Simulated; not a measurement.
# Gd: crystal structure

Gadolinium (Gd) (space group P6₃/mmc, No. 194), a = 3.620 Å and c = 5.798 Å. This is the relaxed structure, by PBE.

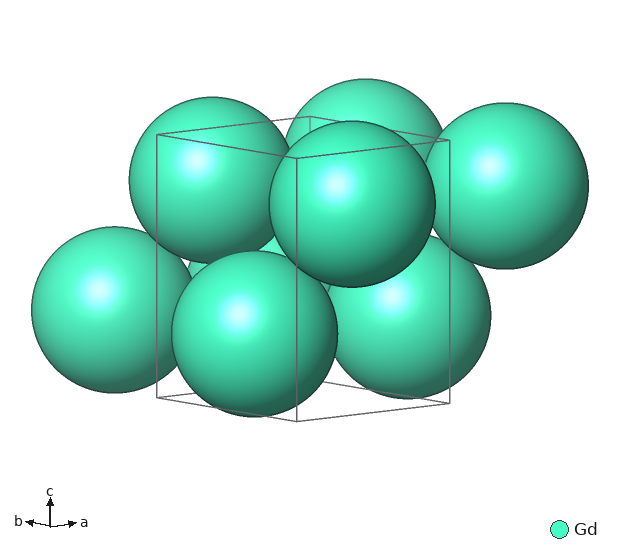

Balls are drawn so that nearest neighbours touch.

Each Gd has twelve Gd neighbours, 3.57–3.62 Å away, at the corners of an anticuboctahedron.

With 2 formula units in a cell of 65.8 Å³ the density is 7.94 g/cm³.

The run (cell relaxation, PBE, spin-polarised, Gd, 2 atoms, k-mesh 12×12×6, cutoff 420 eV) took 44 s on 4 threads of Arm Neoverse V1, shared host.
